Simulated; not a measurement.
# How the atoms of In₂Au vibrate

In₂Au (space group Fm3̄m, No. 225); a = 6.538 Å. The arrows show how the atoms move in two of the vibrations at the zone centre; half a period later all arrows turn round. Modes computed with PBEsol by linear response (a plane-wave cutoff of 420 eV and 12 × 12 × 12 k-points), at the computed lattice constants.

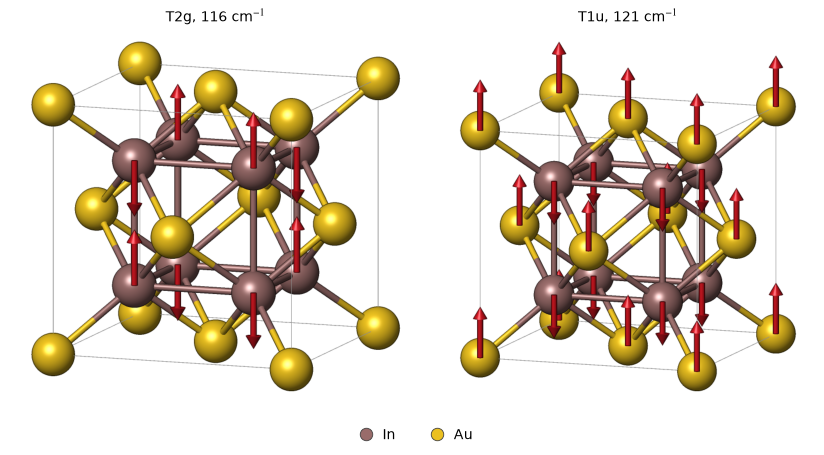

The T2g mode at 116 cm⁻¹ is threefold, so the motion can also point elsewhere; in it only In atoms move. The T1u mode at 121 cm⁻¹ is threefold, so the motion can also point elsewhere; in it Au has 54 % of the kinetic energy.

Measured cost: 23 s on 4 threads of Arm Neoverse V2, shared host (DFPT phonons, PBEsol, In2Au, 3 atoms, k-mesh 12×12×12, cutoff 420 eV).
